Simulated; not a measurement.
# SiAg: a trial structure relaxed

Aim: relax a trial structure of SiAg and see where it ends.

Program: an electronic-structure code. Level of theory: DFT PBE+D3(BJ), scalar-relativistic, plane waves, PAW. These are calculated values, not measurements.

## Step 1: The structure to begin with

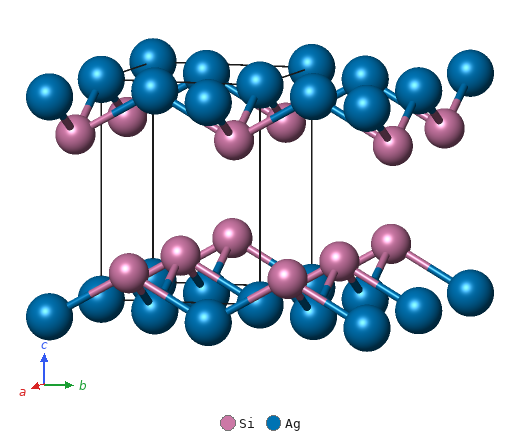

Start, viewed slightly off an axis; silicon pink, silver blue. 2×2×1 cells are drawn. Atoms on the faces are drawn again on the opposite ones.

Structure file:

```
Si Ag
1.0
     4.22980    0.00000    0.00000
     0.00000    4.22980    0.00000
     0.00000    0.00000    5.60615
Si Ag
2 2
Direct
  0.50000 0.00000 0.78897
  0.00000 0.50000 0.21103
  0.50000 0.50000 0.00000
  0.00000 0.00000 0.00000
```

Recipe of the guess: sheets of the FeP type stacked, one a cell (P4/nmm, No. 129). The dimensions are guesses.

## Step 2: Probe: one point on a coarse mesh

Contents of input.yaml:

```yaml
crystal:
  lattice:
    - [4.2298039, 0.0, 0.0]
    - [0.0, 4.2298039, 0.0]
    - [0.0, 0.0, 5.60615145]
  atoms:
    - { symbol: Si, position: [0.5, 0.0, 0.78896829] }
    - { symbol: Si, position: [0.0, 0.5, 0.21103171] }
    - { symbol: Ag, position: [0.5, 0.5, 0.0] }
    - { symbol: Ag, position: [0.0, 0.0, 0.0] }
basis:
  ecutwfc: 420
kpoints:
  mp_grid: { grid: [4, 4, 4] }
hamiltonian:
  xc: pbe
  dispersion: d3bj
scf:
  occupations: { method: gaussian, width: 0.1 }
  lower_state_search: "off"
output:
  forces: true
  stress: true
  eigenvalues: true
```

On the command line:

```
$ dft run input.yaml --threads 1 --pin off --max-ram 2560MiB --backend cpu --events-out ev --progress --plain --runs-dir out
```

Log, shortened:

```text
Warning: RAYON_NUM_THREADS=1 ignored (pool sized by the plan → 1); use --threads N
[...]
Pseudopotentials: kind: paw
Pseudopotential: Si, paw, valence charge 4, recommended cutoff 420 eV (normal), Si.paw
Pseudopotential: Ag, paw, valence charge 19, recommended cutoff 420 eV (normal), Ag.paw
Functional definition: PBE
[...]
Crystal: 4 atoms, lattice volume = 100.301 Å³
Basis set: ecut = 420 eV, 1927 PW (Γ), exchange–correlation on 60×60×80 points (8 copies of the dense FFT grid, shifted against one another)
Bands: 28, of which v1, the nominal top of the filled ones, is band 23 counted from 1 (22 counted from 0)
Symmetry: 16 space group operations
Space group: P4/nmm (ITA 129), of the structure as read, at distance tolerance 4.6e-5 Å
[...]
SCF converged after 6 iterations
Free energy (F): -16450.446161 eV
[...]
E sigma→0 (E₀):  -16450.440482 eV
Entropy (-TS):   -0.011359 eV (-2.840 meV/atom)
Fermi energy:    7.119893 eV
[...]
--- Forces (eV/Å), atoms counted from 1 ---
  atom   1  Si    -0.00000000     0.00000000    -1.61250766
  atom   2  Si    -0.00000000     0.00000000     1.61250766
  atom   3  Ag     0.00000000     0.00000000     0.00000000
  atom   4  Ag     0.00000000     0.00000000     0.00000000
[...]
--- Stress (GPa, compression-positive) ---
        7.215813       0.000000       0.000000
        0.000000       7.215813       0.000000
        0.000000       0.000000       2.708382
  P = ⅓ Tr σ = 5.7133 GPa (57.133 kbar)
--- Band table (eV; the first three rows and the last of 18) ---
[... band rows left out ...]
[...]
```

Run time: 6 s. Hardware: 1 thread of Intel Xeon at 2.50GHz (Skylake/Cascade Lake), shared host; peak memory 0.37 GiB.

The probe gives pressure 5.7 GPa, largest force 1.61 eV/Å, gap on this mesh none (metal). A guess like this is first relaxed loosely on the coarse mesh.

## Step 3: Rough relaxation on the coarse mesh

input.yaml: that of step 2 with these lines changed.

```diff
@@ -24 +24,6 @@
   eigenvalues: true
+relax:
+  adjacent_minimum: "off"
+  f_tol: 0.04
+  max_steps: 70
+  cell: { stress_tol: 0.4 }
```

On the command line:

```
$ dft run input.yaml --threads 1 --pin off --max-ram 2560MiB --backend cpu --events-out ev --progress --plain --runs-dir out
```

Log:

```text
Warning: RAYON_NUM_THREADS=1 ignored (pool sized by the plan → 1); use --threads N
Engine: dft, x86_64-unknown-linux-gnu
[... 4 set-up lines as earlier in the session ...]
  parameter kappa = 0.804
  parameter beta = 0.06672455060314922
  exchange = pbe_x(kappa = kappa, mu = beta*pi^2/3)
  correlation = pbe_c(beta = beta)
Crystal: 4 atoms, lattice volume = 100.301 Å³
Basis set: ecut = 420 eV, 1927 PW (Γ), exchange–correlation on 60×60×80 points (8 copies of the dense FFT grid, shifted against one another)
Bands: 28, of which v1, the nominal top of the filled ones, is band 23 counted from 1 (22 counted from 0)
[... 2 set-up lines as earlier in the session ...]
k-points: 18 of 64
Non-local potential: Si, projectors of the file, l = 0: 2, l = 1: 2, l = 2: 2
Non-local potential: Ag, projectors of the file, l = 0: 3, l = 1: 2, l = 2: 2, l = 3: 1
PAW form: soft (Blöchl's): semilocal exchange-correlation on the pseudo side does not see the compensation charge
PAW one-centre angular grid: Si, 110 points (default); XC on 64 Gauss nodes
PAW one-centre angular grid: Ag, 590 points (default); XC on 64 Gauss nodes
Initial density: superposition of atomic densities (neutral atoms: chi_scale 0, normalization atom), corrected by the library's trained network
Initial wavefunctions: pseudopotential atomic-orbital guess
Functional: x = pbe(κ = 0.804, μ = 0.2195149727645171), c = pbe(β = 0.06672455060314922)
SCF iter   1: F=—  HF=-16450.447555 eV  |F-HF|=—  |Δ(HF+E_count)|=         —  Δρ=3.38e-3  dr2=2.24e-2  ethr=1.77e-3  ⟨swp⟩=5.8  Hψ=2208  notcnv=0
preconditioner: auto → LDOS  [insulator: Δε(μ)=0.120 eV  Ē_g=8.235 eV  σ=0.100 eV  W_gap=0.58  n_scr=28 (ndim 8)  ℏωp=20.3 eV  f_vac=0.156  D(μ)=1.91/eV (n_scr^D=6)  ε∞_Penn≈7.1  β→1.0]
SCF iter   2: F=—  HF=-16450.447194 eV  |F-HF|=—  |Δ(HF+E_count)|=   3.61e-4  Δρ=2.06e-3  dr2=6.04e-3  ethr=4.86e-5  ⟨swp⟩=2.0  Hψ=943  notcnv=0  defer=3
SCF iter   3: F=—  HF=-16450.446145 eV  |F-HF|=—  |Δ(HF+E_count)|=   1.05e-3  Δρ=5.41e-4  dr2=3.18e-4  ethr=1.31e-5  ⟨swp⟩=2.0  Hψ=757  notcnv=0  defer=3
SCF iter   4: F=—  HF=-16450.446136 eV  |F-HF|=—  |Δ(HF+E_count)|=   9.54e-6  Δρ=2.89e-4  dr2=8.55e-5  ethr=6.91e-7  ⟨swp⟩=2.1  Hψ=837  notcnv=0  defer=3
SCF iter   5: F=—  HF=-16450.446160 eV  |F-HF|=—  |Δ(HF+E_count)|=   2.45e-5  Δρ=3.88e-5  dr2=1.46e-6  ethr=1.86e-7  ⟨swp⟩=2.2  Hψ=761  notcnv=0  defer=2
SCF iter   6: F=-16450.446161 eV  HF=-16450.446161 eV  |F-HF|=2.77e-8  |Δ(HF+E_count)|=   1.23e-6  Δρ=6.68e-6  dr2=3.35e-8  ethr=2.17e-10  ⟨swp⟩=7.3  Hψ=2554  notcnv=0
SCF 1 converged in 6 iterations: F = -16450.446161 eV  dr2 = 3.35e-8
relax step   1: F+E_penalty+E_count = -16450.44616140 eV  Δ(F+E_penalty+E_count) = +0.000e0 eV  max|allowed force component| = 1.613e0 eV/Å  Δτ_max = 0.0000 Å  P = +5.713 GPa  Ω = 100.301 Å³  (6 SCF iters, dr2 threshold 1.00e-7 eV, accepted)
Crystal: 4 atoms, lattice volume = 96.827 Å³
Basis set: ecut = 420 eV, 1881 PW (Γ), exchange–correlation on 60×60×80 points (8 copies of the dense FFT grid, shifted against one another)
Initial density: handed on by an earlier stage of this run
Initial wavefunctions: those handed on with the density
iter 1 solved again at ethr=4.21e-5 eV; its pass at ethr=3.10e-3 eV (dr2=1.94e-2 eV) is discarded
SCF iter   1: F=—  HF=-16450.872873 eV  |F-HF|=—  |Δ(HF+E_count)|=         —  Δρ=4.84e-3  dr2=1.84e-2  ethr=4.21e-5  ⟨swp⟩=2.1  Hψ=2730  notcnv=0
preconditioner: auto → LDOS  [metal: Δε(μ)=0.034 eV  Ē_g=7.942 eV  σ=0.100 eV  W_gap=0.19  n_scr=28 (ndim 8)  ℏωp=20.7 eV  f_vac=0.045  D(μ)=2.27/eV (n_scr^D=14)  β→1.0]
SCF iter   2: F=—  HF=-16450.871555 eV  |F-HF|=—  |Δ(HF+E_count)|=   1.32e-3  Δρ=3.93e-3  dr2=1.30e-2  ethr=4.01e-5  ⟨swp⟩=2.0  Hψ=924  notcnv=0
SCF iter   3: F=—  HF=-16450.868818 eV  |F-HF|=—  |Δ(HF+E_count)|=   2.74e-3  Δρ=1.20e-3  dr2=1.10e-3  ethr=2.84e-5  ⟨swp⟩=2.2  Hψ=858  notcnv=0
SCF iter   4: F=—  HF=-16450.868618 eV  |F-HF|=—  |Δ(HF+E_count)|=   2.00e-4  Δρ=1.70e-4  dr2=3.34e-5  ethr=2.38e-6  ⟨swp⟩=2.3  Hψ=854  notcnv=0
SCF iter   5: F=—  HF=-16450.868640 eV  |F-HF|=—  |Δ(HF+E_count)|=   2.20e-5  Δρ=3.82e-5  dr2=1.39e-6  ethr=7.25e-8  ⟨swp⟩=2.0  Hψ=764  notcnv=0
SCF iter   6: F=-16450.868641 eV  HF=-16450.868641 eV  |F-HF|=4.68e-9  |Δ(HF+E_count)|=   5.62e-7  Δρ=7.68e-6  dr2=7.01e-8  ethr=8.70e-10  ⟨swp⟩=6.3  Hψ=2088  notcnv=0
SCF 2 converged in 6 iterations: F = -16450.868641 eV  dr2 = 7.01e-8
relax step   2: F+E_penalty+E_count = -16450.86864078 eV  Δ(F+E_penalty+E_count) = -4.225e-1 eV  max|allowed force component| = 7.123e-1 eV/Å  Δτ_max = 0.1813 Å  P = +0.568 GPa  Ω = 96.827 Å³  energy of the carried Pulay correction = +7.706e-4 eV  (6 SCF iters, dr2 threshold 4.00e-7 eV, accepted)
Crystal: 4 atoms, lattice volume = 90.432 Å³
Basis set: ecut = 420 eV, 1725 PW (Γ), exchange–correlation on 60×60×80 points (8 copies of the dense FFT grid, shifted against one another)
iter 1 solved again at ethr=8.69e-5 eV; its pass at ethr=3.10e-3 eV (dr2=4.00e-2 eV) is discarded
SCF iter   1: F=—  HF=-16451.152461 eV  |F-HF|=—  |Δ(HF+E_count)|=         —  Δρ=4.46e-3  dr2=4.11e-2  ethr=8.69e-5  ⟨swp⟩=1.1  Hψ=2537  notcnv=0
preconditioner: auto → Kerker (q_TF=auto, 2.438 Å⁻¹)  [metal: Δε(μ)=0.051 eV  Ē_g=7.826 eV  σ=0.100 eV  W_gap=0.28  n_scr=18 (ndim 8)  ℏωp=21.4 eV  f_vac=0.001  D(μ)=1.62/eV (n_scr^D=6)]
SCF iter   2: F=—  HF=-16451.146837 eV  |F-HF|=—  |Δ(HF+E_count)|=   5.62e-3  Δρ=2.89e-3  dr2=1.64e-2  ethr=8.69e-5  ⟨swp⟩=1.0  Hψ=504  notcnv=0
SCF iter   3: F=—  HF=-16451.143506 eV  |F-HF|=—  |Δ(HF+E_count)|=   3.33e-3  Δρ=1.27e-3  dr2=3.67e-3  ethr=3.56e-5  ⟨swp⟩=2.1  Hψ=615  notcnv=0
SCF iter   4: F=—  HF=-16451.142795 eV  |F-HF|=—  |Δ(HF+E_count)|=   7.11e-4  Δρ=4.36e-4  dr2=2.25e-4  ethr=7.97e-6  ⟨swp⟩=2.1  Hψ=678  notcnv=0
SCF iter   5: F=—  HF=-16451.142892 eV  |F-HF|=—  |Δ(HF+E_count)|=   9.74e-5  Δρ=1.05e-4  dr2=1.58e-5  ethr=4.89e-7  ⟨swp⟩=2.2  Hψ=778  notcnv=0
SCF iter   6: F=—  HF=-16451.142897 eV  |F-HF|=—  |Δ(HF+E_count)|=   5.01e-6  Δρ=2.23e-5  dr2=4.16e-7  ethr=3.44e-8  ⟨swp⟩=2.1  Hψ=740  notcnv=0
SCF iter   7: F=-16451.142898 eV  HF=-16451.142898 eV  |F-HF|=1.66e-8  |Δ(HF+E_count)|=   5.64e-7  Δρ=6.12e-6  dr2=3.43e-8  ethr=8.70e-10  ⟨swp⟩=5.8  Hψ=2112  notcnv=0
SCF 3 converged in 7 iterations: F = -16451.142898 eV  dr2 = 3.43e-8
relax step   3: F+E_penalty+E_count = -16451.14289754 eV  Δ(F+E_penalty+E_count) = -2.743e-1 eV  max|allowed force component| = 7.876e-1 eV/Å  Δτ_max = 0.1624 Å  P = -0.803 GPa  Ω = 90.432 Å³  energy of the carried Pulay correction = +2.263e-3 eV  (7 SCF iters, dr2 threshold 4.00e-7 eV, accepted)
[... from here on, the SCF cycles and remarks between the steps are left out ...]
relax step   4: F+E_penalty+E_count = -16451.49853030 eV  Δ(F+E_penalty+E_count) = -3.556e-1 eV  max|allowed force component| = 9.553e-1 eV/Å  Δτ_max = 0.1572 Å  P = -1.274 GPa  Ω = 83.971 Å³  energy of the carried Pulay correction = +3.877e-3 eV  (6 SCF iters, dr2 threshold 4.00e-7 eV, accepted)
relax step   5: F+E_penalty+E_count = -16451.92783160 eV  Δ(F+E_penalty+E_count) = -4.293e-1 eV  max|allowed force component| = 1.054e0 eV/Å  Δτ_max = 0.1895 Å  P = -1.394 GPa  Ω = 77.552 Å³  energy of the carried Pulay correction = +5.596e-3 eV  (7 SCF iters, dr2 threshold 4.00e-7 eV, accepted)
relax step   6: F+E_penalty+E_count = -16452.31085824 eV  Δ(F+E_penalty+E_count) = -3.830e-1 eV  max|allowed force component| = 1.075e0 eV/Å  Δτ_max = 0.1948 Å  P = -0.652 GPa  Ω = 71.877 Å³  energy of the carried Pulay correction = +7.224e-3 eV  (6 SCF iters, dr2 threshold 4.00e-7 eV, accepted)
relax step   7: F+E_penalty+E_count = -16452.60816336 eV  Δ(F+E_penalty+E_count) = -2.973e-1 eV  max|allowed force component| = 1.018e0 eV/Å  Δτ_max = 0.2000 Å  P = -0.394 GPa  Ω = 68.231 Å³  energy of the carried Pulay correction = +8.327e-3 eV  (6 SCF iters, dr2 threshold 4.00e-7 eV, accepted)
relax step   8: F+E_penalty+E_count = -16452.94857887 eV  Δ(F+E_penalty+E_count) = -3.404e-1 eV  max|allowed force component| = 9.024e-1 eV/Å  Δτ_max = 0.1969 Å  P = +0.243 GPa  Ω = 65.509 Å³  energy of the carried Pulay correction = +9.182e-3 eV  (6 SCF iters, dr2 threshold 4.00e-7 eV, accepted)
relax step   9: F+E_penalty+E_count = -16453.13261987 eV  Δ(F+E_penalty+E_count) = -1.840e-1 eV  max|allowed force component| = 3.924e-1 eV/Å  Δτ_max = 0.1955 Å  P = -0.730 GPa  Ω = 65.056 Å³  energy of the carried Pulay correction = +9.327e-3 eV  (5 SCF iters, dr2 threshold 4.00e-7 eV, accepted)
relax step  10: F+E_penalty+E_count = -16453.14776167 eV  Δ(F+E_penalty+E_count) = -1.514e-2 eV  max|allowed force component| = 3.239e-1 eV/Å  Δτ_max = 0.0327 Å  P = +0.586 GPa  Ω = 64.187 Å³  energy of the carried Pulay correction = +9.608e-3 eV  (5 SCF iters, dr2 threshold 4.00e-7 eV, accepted)
relax step  11: F+E_penalty+E_count = -16453.17450386 eV  Δ(F+E_penalty+E_count) = -2.674e-2 eV  max|allowed force component| = 1.033e-2 eV/Å  Δτ_max = 0.1132 Å  P = +0.146 GPa  Ω = 64.296 Å³  energy of the carried Pulay correction = +9.572e-3 eV  (5 SCF iters, dr2 threshold 4.00e-7 eV, accepted)
Basis set: ecut = 420 eV, 1269 PW (Γ), exchange–correlation on 54×54×54 points (8 copies of the dense FFT grid, shifted against one another)
Initial wavefunctions: pseudopotential atomic-orbital guess (no wavefunctions were taken with the density)
iter 1 solved again at ethr=1.73e-7 eV; its pass at ethr=3.10e-3 eV (dr2=7.95e-5 eV) is discarded
SCF iter   1: F=—  HF=-16453.170607 eV  |F-HF|=—  |Δ(HF+E_count)|=         —  Δρ=4.82e-4  dr2=2.16e-5  ethr=1.73e-7  ⟨swp⟩=3.0  Hψ=3206  notcnv=0
preconditioner: auto → Resta (q_TF=auto, 2.580 Å⁻¹)  ε∞=10.0  [insulator: Δε(μ)=0.266 eV  Ē_g=8.463 eV  σ=0.100 eV  W_gap=0.92  n_scr=18 (ndim 8)  ℏωp=25.4 eV  f_vac=0.000  D(μ)=0.26/eV (n_scr^D=0)  ε∞_Penn≈10.0]
SCF iter   2: F=—  HF=-16453.170596 eV  |F-HF|=—  |Δ(HF+E_count)|=   1.06e-5  Δρ=2.42e-4  dr2=7.21e-6  ethr=4.71e-8  ⟨swp⟩=2.0  Hψ=858  notcnv=0
SCF iter   3: F=—  HF=-16453.170610 eV  |F-HF|=—  |Δ(HF+E_count)|=   1.36e-5  Δρ=8.12e-5  dr2=5.99e-7  ethr=1.57e-8  ⟨swp⟩=2.4  Hψ=786  notcnv=0
SCF iter   4: F=—  HF=-16453.170604 eV  |F-HF|=—  |Δ(HF+E_count)|=   5.84e-6  Δρ=5.71e-6  dr2=1.25e-8  ethr=1.30e-9  ⟨swp⟩=2.5  Hψ=924  notcnv=0
SCF iter   5: F=-16453.170604 eV  HF=-16453.170604 eV  |F-HF|=7.28e-11  |Δ(HF+E_count)|=   6.81e-9  Δρ=6.09e-7  dr2=8.98e-11  ethr=5.57e-12  ⟨swp⟩=4.1  Hψ=1755  notcnv=0
SCF 12 converged in 5 iterations: F = -16453.170604 eV  dr2 = 8.98e-11
relax step  12: F+E_penalty+E_count = -16453.17060371 eV  Δ(F+E_penalty+E_count) = +3.900e-3 eV  max|allowed force component| = 1.033e-2 eV/Å  Δτ_max = 0.0000 Å  P = +0.112 GPa  Ω = 64.296 Å³  stress off target by 2.17e-1 GPa  SCF on the basis re-selected at this cell (its energy is not comparable with the rows above)  (5 SCF iters)
basis re-selected at this cell: Δ(F+E_penalty+E_count) = +3.900e-3 eV, ΔP = -0.034 GPa vs the last step (what re-selecting the basis moved, of the pressure what is left beyond the Pulay correction that the steps carried, after the strain that the cell walked since its last selection, with what the two solves' SCF thresholds leave and, on support functions, any second-order correction that the steps lacked; it is no measure of the basis error at this ecutwfc). The dense FFT grid was sized anew with the basis: this SCF ran on 27×27×27 points, the steps before it on 30×30×40, so part of this shift can come from that change (see relax.cell in the input reference). This SCF's stress stands 2.17e-1 GPa from its target on what of the cell is left free (relax.cell.stress_tol is 4.00e-1 GPa) and its largest allowed force component is 1.03e-2 eV/Å (relax.f_tol is 4.00e-2 eV/Å): within both
SCF converged after 5 iterations
Free energy (F): -16453.170604 eV
Harris-Foulkes:  -16453.170604 eV  (|F-HF|=7.28e-11)
Internal energy: -16453.169325 eV  (E = F + TS)
E sigma→0 (E₀):  -16453.169964 eV
Entropy (-TS):   -0.001279 eV (-0.320 meV/atom)
Fermi energy:    14.379578 eV
--- Per-component energies (eV) ---
  E_band       = -542.989481
  E_kinetic    = 1133.382859
  E_local      = -5910.436484  (includes V_loc(G=0)·N_el)
  E_nonlocal   = 210.573493
  E_hartree    = 2706.262468
  E_xc         = -481.556239
  E_vxc        = -565.215839  (∫ρ·V_xc dr)
  E_paw        = -8826.598387  (= ΣΔE_a)
  E_vpaw       = -823.819387  (= ΣTr[D̂ρ^β])
  E_aug_tail   = 0.000607  (compensation charges beyond the density's cutoff)
  E_ewald      = -5282.812062
  E_disp       = -1.985580  (pairwise vdW)
  E_smearing   = -0.001279  (= −TS)
  E_closure    = -0.000000  (closes the sum)
  Σ components = -16453.170604   (vs F -16453.170604, Δ=0.00e0)
--- Forces (eV/Å), atoms counted from 1 ---
  atom   1  Si    -0.00000000     0.00000000     0.01032662
  atom   2  Si    -0.00000000     0.00000000    -0.01032662
  atom   3  Ag     0.00000000     0.00000000    -0.00000000
  atom   4  Ag     0.00000000     0.00000000    -0.00000000
  max |Σ_I F_I| component: 5.42e-20 eV/Å
--- Stress (GPa, compression-positive) ---
        0.217424       0.000000       0.000000
        0.000000       0.217424       0.000000
        0.000000       0.000000      -0.099852
  P = ⅓ Tr σ = 0.1117 GPa (1.117 kbar)
--- Band table (eV; the first three rows and the last of 18) ---
  k-point 0: bands = ["-78.4668", "-78.4527", "-41.9810", "-41.9810", "-41.9443", "-41.9260", "-41.8891", "-41.8891", "2.4920", "6.6963", "7.7700", "7.8799", "8.5163", "8.5163", "9.0820", "9.6473", "9.6473", "10.1807", "10.8820", "11.2569", "11.2569", "11.8101", "12.6445", "15.9366", "16.5345", "17.1768", "19.0012", "19.0012"]
  k-point 1: bands = ["-78.4668", "-78.4527", "-41.9809", "-41.9809", "-41.9451", "-41.9266", "-41.8891", "-41.8891", "3.0161", "6.9545", "7.4952", "7.7985", "8.0040", "8.0040", "9.4242", "9.5645", "9.5645", "9.9077", "10.1844", "10.8827", "11.8465", "12.5414", "12.5414", "16.2939", "17.4137", "19.0777", "19.0777", "19.2484"]
  k-point 2: bands = ["-78.4668", "-78.4527", "-41.9809", "-41.9809", "-41.9458", "-41.9273", "-41.8890", "-41.8890", "3.8638", "6.4256", "7.2782", "7.6559", "7.6559", "7.8273", "9.1721", "9.4851", "9.4851", "9.8256", "10.1881", "10.8834", "11.0801", "14.4881", "14.4881", "15.9435", "16.4289", "16.4289", "17.5721", "20.6094"]
  k-point 17: bands = ["-78.4597", "-78.4597", "-41.9907", "-41.9907", "-41.9363", "-41.9363", "-41.8810", "-41.8810", "5.5420", "5.5420", "8.0975", "8.0975", "9.3318", "9.3318", "9.3455", "9.3455", "9.6898", "9.6898", "9.7138", "9.7138", "10.8124", "10.8124", "11.5688", "11.5688", "14.6148", "14.6148", "21.7762", "21.7762"]
--- Relaxed structure (11 steps of the walk, 11 accepted, 1 SCFs on fresh bases) ---
  F+E_penalty+E_count = -16453.17060371 eV   max|allowed force component| = 1.033e-2 eV/Å   (the final SCF, on the basis selected at the relaxed cell)
  cell:  # Å, volume = 64.2959 Å³
    - [4.028210200425458, 1.753310988748414e-34, 0.0]
    - [1.753310988748414e-34, 4.028210200425458, 0.0]
    - [0.0, 0.0, 3.9624063932838616]
  atoms:
    - { symbol: Si, position: [0.5, 1.9653620464568623e-35, 0.4993575195375243] }
    - { symbol: Si, position: [-4.7622234202608574e-35, 0.5, 0.5006424804624757] }
    - { symbol: Ag, position: [0.5, 0.5, 6.188642927143207e-19] }
    - { symbol: Ag, position: [1.5762915055858769e-34, 2.4100140931665596e-35, 6.188642927143212e-19] }
```

Wall time 64 s (1 thread of Intel Xeon at 2.50GHz (Skylake/Cascade Lake), shared host); peak memory 0.4 GiB.

Relaxation path:

| step | energy from step 1 (eV/cell) | largest force component (eV/Å) | pressure (GPa) | volume (Å³) |
| --- | --- | --- | --- | --- |
| 1 | 0.0000 | 1.6125 | 5.71 | 100.30 |
| 2 | -0.4225 | 0.7123 | 0.57 | 96.83 |
| 3 | -0.6967 | 0.7876 | -0.80 | 90.43 |
| 4 | -1.0524 | 0.9553 | -1.27 | 83.97 |
| 5 | -1.4817 | 1.0537 | -1.39 | 77.55 |
| 6 | -1.8647 | 1.0753 | -0.65 | 71.88 |
| 7 | -2.1620 | 1.0181 | -0.39 | 68.23 |
| 8 | -2.5024 | 0.9024 | 0.24 | 65.51 |
| 9 | -2.6865 | 0.3924 | -0.73 | 65.06 |
| 10 | -2.7016 | 0.3239 | 0.59 | 64.19 |
| 11 | -2.7283 | 0.0103 | 0.15 | 64.30 |
| 12 | -2.7244 | 0.0103 | 0.11 | 64.30 |

Step 1 is the start. Step 12 repeats the geometry before it on a plane-wave basis chosen anew for that cell, so its energy need not be comparable with the rows above.

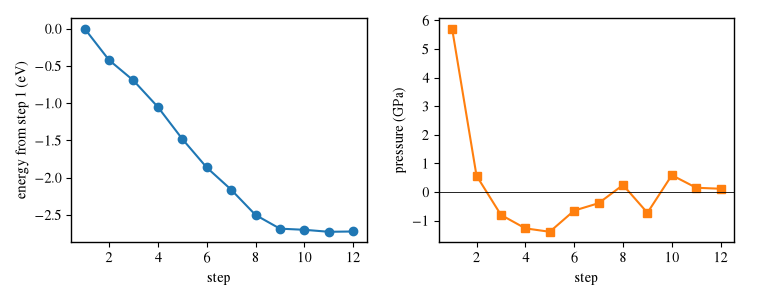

Energy and pressure along the relaxation.

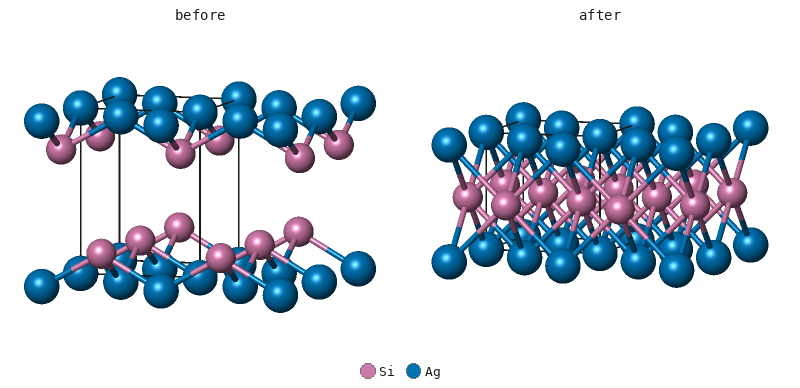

The structure before (left) and after (right) the relaxation, drawn at the same scale.

|  | before | after | change |
| --- | --- | --- | --- |
| a (Å) | 4.230 | 4.028 | -4.8 % |
| b (Å) | 4.230 | 4.028 | -4.8 % |
| c (Å) | 5.606 | 3.962 | -29.3 % |
| volume (Å³/atom) | 25.08 | 16.07 | -35.9 % |
| shortest distance (Å) | 2.423 | 2.823 | +16.5 % |
| space group (0.01 Å) | P4/nmm | P4/nmm | same |

The run keeps the 16 symmetry operations of the start, so it could not have lowered the symmetry.

[end of part 1 of 3]
